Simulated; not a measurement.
# Molecular dynamics, with input and output: C$_{3}$H$_{3}$F$_{3}$

- system: C$_{3}$H$_{3}$F$_{3}$, SMILES FC1C(F)C1F
- method: RKS r2SCAN-d3bj/def2-SVP

The geometry comes from this level: PBE0-D4/def2-TZVP. Figures and captions count atoms from 1; the log counts them from 0 in places.

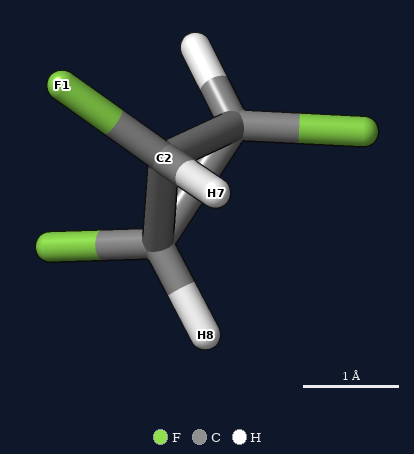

The input geometry (stick view, seen at a tilt; atoms are numbered from 1 in the order of the input).

### The input
```yaml
crystal:
  periodic: [false, false, false]
  atoms:
    - {symbol: F, position_ang: [1.938561, -0.277213, 0.082513]}
    - {symbol: C, position_ang: [0.760494, 0.185692, -0.391150]}
    - {symbol: C, position_ang: [-0.472999, -0.669821, -0.278466]}
    - {symbol: F, position_ang: [-0.387651, -1.890607, 0.295016]}
    - {symbol: C, position_ang: [-0.297697, 0.517516, 0.599766]}
    - {symbol: F, position_ang: [-1.074985, 1.615050, 0.423892]}
    - {symbol: H, position_ang: [0.860744, 0.790746, -1.286440]}
    - {symbol: H, position_ang: [-1.180705, -0.625139, -1.099956]}
    - {symbol: H, position_ang: [-0.057164, 0.307377, 1.637625]}
basis:
  gaussian: {orbitals: def2-SVP}
hamiltonian: {xc: {name: r2SCAN}, dispersion: d3bj}
md: {timestep: 0.5 fs, n_steps: 30, ensemble: nvt_nose_hoover, temperature: 1500, initial_velocities: maxwell_boltzmann, seed: 733}
```

Run as:
```bash
dft run in.yaml --threads 4 --pin off --events-out ev --progress --plain --max-ram 10444MiB
```

### Log
```
Warning: the engine holds no damping parameters fitted to this dispersion correction and functional, so the run takes those fitted to r2scan beside the three-body term, which d3bj leaves out (hamiltonian.dispersion, under Limitations)
Functional definition: r2SCAN
  name "r2SCAN"
  cite "Furness, Kaplan, Ning, Perdew & Sun, J. Phys. Chem. Lett. 11, 8208 (2020) doi:10.1021/acs.jpclett.0c02405"
  cite "Furness, Kaplan, Ning, Perdew & Sun, J. Phys. Chem. Lett. 11, 9248 (2020) doi:10.1021/acs.jpclett.0c03077"
  parent r2scan
  parameter k0 = 0.174
  parameter k1 = 0.065
  parameter a1 = 4.9479
  exchange = r2scan_x(k0 = k0, k1 = k1, a1 = a1)
  correlation = r2scan_c
1092 factors; their error is unknown
mean field evaluation 1: about -11291.8614 eV, gradient 3.6e1 eV
mean field evaluation 2: about -11292.0761 eV, gradient 3.4e1 eV
mean field evaluation 4: about -11294.5975 eV, gradient 2.6e0 eV
mean field evaluation 8: about -11294.6140 eV, gradient 5.9e-2 eV
mean field evaluation 16: about -11294.5228 eV, gradient 4.3e-4 eV
mean field -11294.52275739 eV, -415.0660556316 hartree, gradient 1.4e-5 eV, S^2 0.000000; 0 other end points of the search recorded, 0 dependent functions left out
the calculation of the forces begins
reference -11294.52276362 eV, -415.0660558604 hartree; 24, 24 occupied and 75, 75 virtual orbitals, 1092 factors
md step     0: t =     0.00 fs  T =  1500.0 K  F+E_penalty+E_count = -11294.55992177 eV  E_kin = 1.357230 eV  conserved = -11293.20269178 eV  (28 SCF iters)
these checks for a lower state are left out or cut short: starts, cluster_reference, orbital_swaps, neighbouring_geometries, increment
1092 factors; their error is unknown
mean field -11294.50024923 eV, -415.0652284719 hartree, gradient 1.0e-5 eV, S^2 0.000000; 0 other end points of the search recorded, 0 dependent functions left out
the calculation of the forces begins
reference -11294.50025544 eV, -415.0652287001 hartree; 24, 24 occupied and 75, 75 virtual orbitals, 1092 factors
md step     1: t =     0.50 fs  T =  1475.7 K  F+E_penalty+E_count = -11294.53743975 eV  E_kin = 1.335242 eV  conserved = -11293.20219747 eV  (31 SCF iters)
[... from here on the SCF iterations and repeated set-up lines of each step are left out, up to the last step ...]
md step     2: t =     1.00 fs  T =  1416.9 K  F+E_penalty+E_count = -11294.48351737 eV  E_kin = 1.282070 eV  conserved = -11293.20144849 eV  (31 SCF iters)
md step     3: t =     1.50 fs  T =  1336.1 K  F+E_penalty+E_count = -11294.40965066 eV  E_kin = 1.208928 eV  conserved = -11293.20072936 eV  (31 SCF iters)
md step     4: t =     2.00 fs  T =  1245.3 K  F+E_penalty+E_count = -11294.32701689 eV  E_kin = 1.126734 eV  conserved = -11293.20029997 eV  (31 SCF iters)
md step     5: t =     2.50 fs  T =  1152.0 K  F+E_penalty+E_count = -11294.24256401 eV  E_kin = 1.042373 eV  conserved = -11293.20022749 eV  (31 SCF iters)
md step     6: t =     3.00 fs  T =  1058.3 K  F+E_penalty+E_count = -11294.15789996 eV  E_kin = 0.957608 eV  conserved = -11293.20035789 eV  (30 SCF iters)
md step     7: t =     3.50 fs  T =   962.8 K  F+E_penalty+E_count = -11294.07145986 eV  E_kin = 0.871122 eV  conserved = -11293.20044452 eV  (31 SCF iters)
md step     8: t =     4.00 fs  T =   864.2 K  F+E_penalty+E_count = -11293.98212255 eV  E_kin = 0.781962 eV  conserved = -11293.20031757 eV  (31 SCF iters)
md step     9: t =     4.50 fs  T =   764.9 K  F+E_penalty+E_count = -11293.89181514 eV  E_kin = 0.692073 eV  conserved = -11293.19996103 eV  (31 SCF iters)
md step    10: t =     5.00 fs  T =   670.5 K  F+E_penalty+E_count = -11293.80589645 eV  E_kin = 0.606708 eV  conserved = -11293.19947691 eV  (30 SCF iters)
md step    11: t =     5.50 fs  T =   589.1 K  F+E_penalty+E_count = -11293.73171729 eV  E_kin = 0.533074 eV  conserved = -11293.19900838 eV  (31 SCF iters)
md step    12: t =     6.00 fs  T =   528.6 K  F+E_penalty+E_count = -11293.67647450 eV  E_kin = 0.478248 eV  conserved = -11293.19867566 eV  (31 SCF iters)
md step    13: t =     6.50 fs  T =   494.4 K  F+E_penalty+E_count = -11293.64533744 eV  E_kin = 0.447330 eV  conserved = -11293.19854860 eV  (31 SCF iters)
md step    14: t =     7.00 fs  T =   488.9 K  F+E_penalty+E_count = -11293.64033101 eV  E_kin = 0.442335 eV  conserved = -11293.19863970 eV  (31 SCF iters)
md step    15: t =     7.50 fs  T =   510.5 K  F+E_penalty+E_count = -11293.66009022 eV  E_kin = 0.461939 eV  conserved = -11293.19891488 eV  (30 SCF iters)
md step    16: t =     8.00 fs  T =   554.8 K  F+E_penalty+E_count = -11293.70036401 eV  E_kin = 0.501964 eV  conserved = -11293.19930819 eV  (31 SCF iters)
md step    17: t =     8.50 fs  T =   614.9 K  F+E_penalty+E_count = -11293.75502205 eV  E_kin = 0.556359 eV  conserved = -11293.19974526 eV  (31 SCF iters)
md step    18: t =     9.00 fs  T =   683.4 K  F+E_penalty+E_count = -11293.81720157 eV  E_kin = 0.618327 eV  conserved = -11293.20016843 eV  (47 SCF iters)
md step    19: t =     9.50 fs  T =   752.9 K  F+E_penalty+E_count = -11293.88022761 eV  E_kin = 0.681228 eV  conserved = -11293.20054520 eV  (31 SCF iters)
md step    20: t =    10.00 fs  T =   816.9 K  F+E_penalty+E_count = -11293.93819386 eV  E_kin = 0.739184 eV  conserved = -11293.20084763 eV  (31 SCF iters)
md step    21: t =    10.50 fs  T =   870.5 K  F+E_penalty+E_count = -11293.98649328 eV  E_kin = 0.787640 eV  conserved = -11293.20102336 eV  (31 SCF iters)
md step    22: t =    11.00 fs  T =   910.9 K  F+E_penalty+E_count = -11294.02264408 eV  E_kin = 0.824169 eV  conserved = -11293.20101368 eV  (30 SCF iters)
md step    23: t =    11.50 fs  T =   938.5 K  F+E_penalty+E_count = -11294.04708116 eV  E_kin = 0.849185 eV  conserved = -11293.20083308 eV  (31 SCF iters)
md step    24: t =    12.00 fs  T =   956.6 K  F+E_penalty+E_count = -11294.06281663 eV  E_kin = 0.865561 eV  conserved = -11293.20061684 eV  (31 SCF iters)
md step    25: t =    12.50 fs  T =   968.9 K  F+E_penalty+E_count = -11294.07338925 eV  E_kin = 0.876657 eV  conserved = -11293.20054146 eV  (31 SCF iters)
md step    26: t =    13.00 fs  T =   976.8 K  F+E_penalty+E_count = -11294.08026449 eV  E_kin = 0.883864 eV  conserved = -11293.20067734 eV  (30 SCF iters)
md step    27: t =    13.50 fs  T =   978.8 K  F+E_penalty+E_count = -11294.08179979 eV  E_kin = 0.885645 eV  conserved = -11293.20091832 eV  (31 SCF iters)
md step    28: t =    14.00 fs  T =   971.4 K  F+E_penalty+E_count = -11294.07475802 eV  E_kin = 0.878956 eV  conserved = -11293.20106545 eV  (31 SCF iters)
md step    29: t =    14.50 fs  T =   952.7 K  F+E_penalty+E_count = -11294.05721717 eV  E_kin = 0.862018 eV  conserved = -11293.20097258 eV  (31 SCF iters)
these checks for a lower state are left out or cut short: starts, cluster_reference, orbital_swaps, neighbouring_geometries, increment
1092 factors; their error is unknown
mean field -11293.99363289 eV, -415.0466106649 hartree, gradient 9.2e-6 eV, S^2 0.000000; 0 other end points of the search recorded, 0 dependent functions left out
the calculation of the forces begins
reference -11293.99363929 eV, -415.0466109002 hartree; 24, 24 occupied and 75, 75 virtual orbitals, 1092 factors
1092 factors; their error is unknown
mean field evaluation 256: about -11293.9933 eV, gradient 3.8e-1 eV
mean field -11293.99363289 eV, -415.0466106649 hartree, gradient 9.2e-6 eV, S^2 0.000000; 1 other end points of the search recorded, 0 dependent functions left out
the calculation of the forces begins
reference -11293.99363929 eV, -415.0466109002 hartree; 24, 24 occupied and 75, 75 virtual orbitals, 1092 factors
md step    30: t =    15.00 fs  T =   924.4 K  F+E_penalty+E_count = -11294.03076462 eV  E_kin = 0.836417 eV  conserved = -11293.20063385 eV  (49 SCF iters)
```

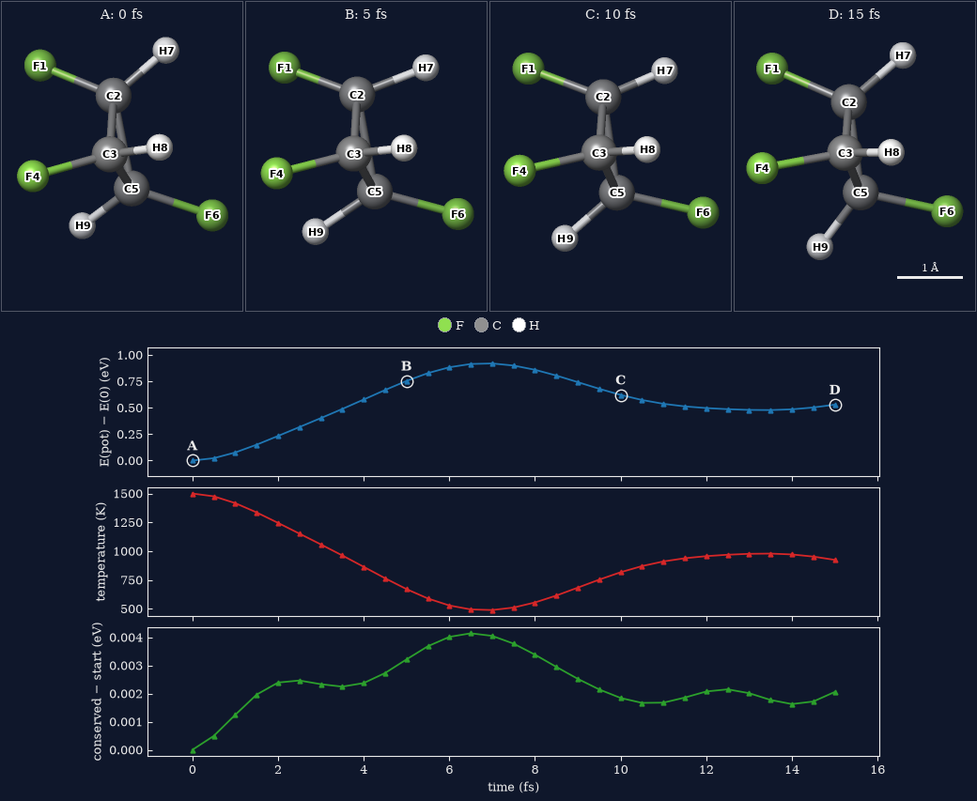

Frames of the molecular dynamics (ball-and-stick, seen at a tilt) above the curves, on which the letters mark them. The trajectory kept here has 31 frames over 15 fs. The temperature starts at 1500 K, ranges from 489 to 1500 K and averages 836 K over the second half. The potential energy ends 0.529 eV above its first value. The conserved quantity stays within 0.0041 eV. After an unweighted best fit of the last frame on the first, the root-mean-square displacement is 0.16 Å.

```
Total energy: -11294.03077102 eV, -415.0479754659 hartree
Atom 0 at     1.842625    -0.370687     0.068147 Å, force    -0.226457    -0.054647    -0.278509 eV/Å
Atom 1 at     0.656595     0.202162    -0.345674 Å, force     5.308420     2.124408    -1.128792 eV/Å
Atom 2 at    -0.483871    -0.639735    -0.313873 Å, force    -1.682332    -1.827478     0.986371 eV/Å
Atom 3 at    -0.229421    -1.853054     0.288163 Å, force    -0.247005     0.247631    -0.427057 eV/Å
Atom 4 at    -0.302556     0.493739     0.685397 Å, force    -3.096446     1.520872     0.553787 eV/Å
Atom 5 at    -1.042438     1.648092     0.366625 Å, force     0.370488    -0.698522     0.300449 eV/Å
Atom 6 at     0.915197     1.022993    -1.127706 Å, force    -1.019023    -1.290703     1.059378 eV/Å
Atom 7 at    -1.268761    -0.679917    -1.065201 Å, force    -0.215548     0.119743    -0.196153 eV/Å
Atom 8 at    -0.385618     0.289685     1.783082 Å, force     0.807903    -0.141305    -0.869474 eV/Å
Dipole moment:    -0.158711     0.111882    -0.159341 e Å
```

### Trajectory as extended XYZ (Å, eV, eV/Å), 11 of the 31 frames kept, from step=0 to step=30
```
9
Properties=species:S:1:pos:R:3:forces:R:3 step=0 time_fs=0.0 energy=-11294.55992 temperature=1500.0
F     1.9386   -0.2772    0.0825    0.1290  -0.1194   0.0922
C     0.7605    0.1857   -0.3911    0.1086  -0.1473   0.1554
C    -0.4730   -0.6698   -0.2785    0.1190  -0.1401   0.1542
F    -0.3877   -1.8906    0.2950    0.0782  -0.1545   0.0968
C    -0.2977    0.5175    0.5998   -0.1651   0.2149  -0.1748
F    -1.0750    1.6151    0.4239   -0.1029   0.1406  -0.0593
H     0.8607    0.7907   -1.2864    0.0030   0.2766  -0.3412
H    -1.1807   -0.6251   -1.1000   -0.3005   0.0661  -0.3134
H    -0.0572    0.3074    1.6376    0.1307  -0.1369   0.3902
9
Properties=species:S:1:pos:R:3:forces:R:3 step=3 time_fs=1.5 energy=-11294.40965 temperature=1336.1
F     1.9231   -0.2861    0.0840    0.7009  -0.1361  -0.2053
C     0.7681    0.1774   -0.3974   -1.6163   0.6010   0.5382
C    -0.4749   -0.6759   -0.2844    1.2070   0.8085   1.2117
F    -0.3722   -1.8831    0.2926    0.0791  -0.5126   0.2781
C    -0.2947    0.5295    0.6268   -0.1501  -0.7701  -2.3876
F    -1.0735    1.6200    0.4143    0.0869   0.0436   0.3074
H     0.7485    0.8580   -1.2661    0.6374  -0.2005   0.0388
H    -1.1665   -0.6368   -1.0781   -1.1482   0.0848  -1.2646
H    -0.0908    0.2126    1.6186    0.2033   0.0813   1.4831
9
Properties=species:S:1:pos:R:3:forces:R:3 step=6 time_fs=3.0 energy=-11294.15790 temperature=1058.3
F     1.9084   -0.2951    0.0852    1.2566  -0.1707  -0.3908
C     0.7728    0.1702   -0.4028   -3.0660   1.4630   0.5714
C    -0.4747   -0.6806   -0.2884    1.2399   1.4974   1.0325
F    -0.3566   -1.8761    0.2905    0.0749  -0.8228   0.4366
C    -0.2920    0.5400    0.6498    0.0682  -1.7806  -2.7055
F    -1.0720    1.6250    0.4050    0.2122  -0.0624   0.6163
H     0.6499    0.9208   -1.2448    1.2495  -0.8061   0.4920
H    -1.1754   -0.6468   -1.0815   -1.0169   0.0543  -1.0858
H    -0.1205    0.1201    1.6288   -0.0185   0.6279   1.0332
9
Properties=species:S:1:pos:R:3:forces:R:3 step=9 time_fs=4.5 energy=-11293.89182 temperature=764.9
F     1.8952   -0.3043    0.0860    1.6246  -0.1801  -0.5205
C     0.7720    0.1656   -0.4070   -3.8675   1.9612   0.7892
C    -0.4724   -0.6826   -0.2906    0.3137   1.8610  -0.0540
F    -0.3409   -1.8701    0.2888    0.0747  -1.0240   0.5261
C    -0.2891    0.5473    0.6680    0.1606  -2.7353  -2.0336
F    -1.0702    1.6300    0.3964    0.3004  -0.1898   0.8334
H     0.5780    0.9666   -1.2135    1.6938  -1.1175   0.5689
H    -1.2048   -0.6556   -1.1067   -0.0706   0.0123  -0.0016
H    -0.1507    0.0415    1.6601   -0.2297   1.4121  -0.1079
9
Properties=species:S:1:pos:R:3:forces:R:3 step=12 time_fs=6.0 energy=-11293.67648 temperature=528.6
F     1.8838   -0.3137    0.0862    1.6976  -0.1310  -0.6609
C     0.7644    0.1645   -0.4098   -3.8160   1.9049   1.3451
C    -0.4696   -0.6813   -0.2929   -0.6216   1.8431  -0.8763
F    -0.3251   -1.8652    0.2878    0.0760  -1.0640   0.5172
C    -0.2860    0.5498    0.6825   -0.0663  -3.1423  -1.5840
F    -1.0681    1.6347    0.3888    0.3935  -0.3532   0.9753
H     0.5421    0.9892   -1.1707    1.8477  -0.9728   0.2247
H    -1.2360   -0.6641   -1.1324    0.7364   0.0136   0.8966
H    -0.1854   -0.0071    1.6899   -0.2474   1.9017  -0.8378
9
Properties=species:S:1:pos:R:3:forces:R:3 step=15 time_fs=7.5 energy=-11293.66009 temperature=510.5
F     1.8743   -0.3233    0.0856    1.4827  -0.0332  -0.8196
C     0.7499    0.1667   -0.4102   -2.9370   1.2746   2.2226
C    -0.4678   -0.6768   -0.2966   -1.1485   1.4651  -1.0085
F    -0.3093   -1.8615    0.2873    0.0725  -0.9364   0.4165
C    -0.2831    0.5467    0.6941   -0.5298  -2.8455  -1.6592
F    -1.0655    1.6390    0.3823    0.5033  -0.5460   1.0581
H     0.5455    0.9916   -1.1236    1.6783  -0.3329  -0.4718
H    -1.2522   -0.6722   -1.1398    0.9983   0.0578   1.1775
H    -0.2253   -0.0156    1.7027   -0.1198   1.8966  -0.9156
9
Properties=species:S:1:pos:R:3:forces:R:3 step=18 time_fs=9.0 energy=-11293.81720 temperature=683.4
F     1.8665   -0.3329    0.0842    1.0793   0.0587  -0.9405
C     0.7303    0.1712   -0.4065   -1.4828   0.3965   3.1099
C    -0.4681   -0.6696   -0.3021   -1.1994   0.8215  -0.4688
F    -0.2933   -1.8589    0.2874    0.0568  -0.6848   0.2526
C    -0.2811    0.5385    0.7026   -1.0913  -1.8809  -2.3219
F    -1.0624    1.6427    0.3770    0.6111  -0.7365   1.0778
H     0.5846    0.9873   -1.0868    1.2912   0.5317  -1.2311
H    -1.2479   -0.6791   -1.1228    0.6644   0.1146   0.8190
H    -0.2676    0.0159    1.6969    0.0707   1.3792  -0.2970
9
Properties=species:S:1:pos:R:3:forces:R:3 step=21 time_fs=10.5 energy=-11293.98649 temperature=870.5
F     1.8599   -0.3424    0.0816    0.6197   0.0873  -0.9513
C     0.7080    0.1765   -0.3973    0.1954   0.2472   3.1533
C    -0.4704   -0.6609   -0.3084   -0.7600   0.0479   0.6619
F    -0.2773   -1.8571    0.2877    0.0191  -0.3852   0.0601
C    -0.2811    0.5270    0.7069   -1.6334  -0.4921  -3.3927
F    -1.0585    1.6455    0.3729    0.6813  -0.8745   1.0138
H     0.6516    0.9933   -1.0754    0.8796   0.7068  -1.3084
H    -1.2303   -0.6835   -1.0892   -0.2448   0.1438  -0.1249
H    -0.3085    0.0766    1.6857    0.2432   0.5189   0.8881
9
Properties=species:S:1:pos:R:3:forces:R:3 step=24 time_fs=12.0 energy=-11294.06282 temperature=956.6
F     1.8540   -0.3519    0.0780    0.2110   0.0514  -0.8253
C     0.6860    0.1824   -0.3825    2.0603   1.1802   1.9361
C    -0.4741   -0.6522   -0.3134   -0.2515  -0.7248   1.8326
F    -0.2613   -1.8557    0.2880   -0.0462  -0.1116  -0.1297
C    -0.2840    0.5145    0.7051   -2.1429   0.6333  -3.6745
F    -1.0539    1.6474    0.3699    0.6763  -0.9148   0.8457
H     0.7373    1.0127   -1.0904    0.3429  -0.1605  -0.4331
H    -1.2181   -0.6849   -1.0584   -1.2398   0.1258  -1.1321
H    -0.3442    0.1489    1.6929    0.3898  -0.0789   1.5804
9
Properties=species:S:1:pos:R:3:forces:R:3 step=27 time_fs=13.5 energy=-11294.08180 temperature=978.8
F     1.8484   -0.3613    0.0734   -0.0837  -0.0025  -0.5885
C     0.6678    0.1905   -0.3644    3.9681   2.0749   0.2463
C    -0.4784   -0.6447   -0.3153   -0.6147  -1.4015   1.9362
F    -0.2453   -1.8544    0.2883   -0.1356   0.0987  -0.2945
C    -0.2909    0.5031    0.6970   -2.6950   1.1467  -1.9738
F    -1.0485    1.6482    0.3679    0.5734  -0.8491   0.5894
H     0.8302    1.0286   -1.1147   -0.3784  -1.0555   0.5656
H    -1.2309   -0.6836   -1.0502   -1.2421   0.1102  -1.1490
H    -0.3715    0.2206    1.7312    0.6080  -0.1220   0.6684
9
Properties=species:S:1:pos:R:3:forces:R:3 step=30 time_fs=15.0 energy=-11294.03076 temperature=924.4
F     1.8426   -0.3707    0.0681   -0.2265  -0.0546  -0.2785
C     0.6566    0.2022   -0.3457    5.3084   2.1244  -1.1288
C    -0.4839   -0.6397   -0.3139   -1.6823  -1.8275   0.9864
F    -0.2294   -1.8531    0.2882   -0.2470   0.2476  -0.4271
C    -0.3026    0.4937    0.6854   -3.0964   1.5209   0.5538
F    -1.0424    1.6481    0.3666    0.3705  -0.6985   0.3004
H     0.9152    1.0230   -1.1277   -1.0190  -1.2907   1.0594
H    -1.2688   -0.6799   -1.0652   -0.2155   0.1197  -0.1962
H    -0.3856    0.2897    1.7831    0.8079  -0.1413  -0.8695
```

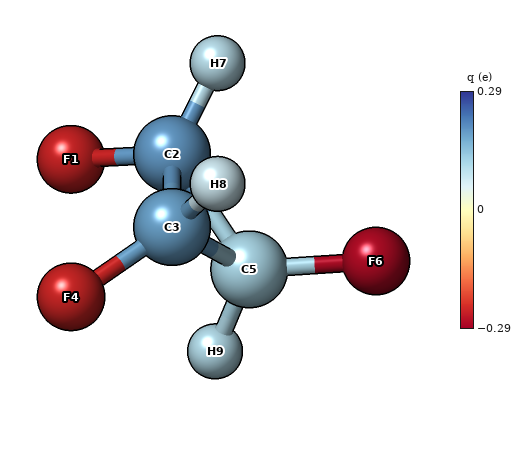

Mulliken charges, as the colour of each atom (ball-and-stick view, seen at an oblique angle; atoms are numbered from 1 in the order of the input). By element: F −0.27 to −0.24, C +0.11 to +0.19 and H +0.07 to +0.10 e.

### Key numbers

| quantity | value |
| --- | --- |
| outcome | finished |
| mean temperature over the second half | 836 K |
| trajectory | 30 steps, 15 fs |
| ensemble | nvt_nose_hoover |
| temperature in the input | 1500 K |
| time step | 0.5 fs |
| potential energy (last step) | −11294.0308 eV |
| mean-field energy (last step) | −11293.9936 eV |
| dispersion energy (last step) | −0.0371 eV |
| SCF solution under orbital rotations (last step) | stable |
| largest force (length of the vector) (last step) | 5.828 eV/Å |
| dipole moment (last step) | 1.21 D |
| hardware | 4 threads of Arm Neoverse V1, 23 GiB of memory available, shared host |
| wall time | 49 s (CPU time 3.1 min) |
| peak memory | 0.21 GiB |

### Notes

Warnings of the run: the dispersion correction has no parameters fitted for this combination and takes those fitted for r2SCAN with other terms. So short a trajectory is not equilibrated. The mean temperature stays far from the 1500 K of the thermostat over the second half: the run isn't equilibrated.
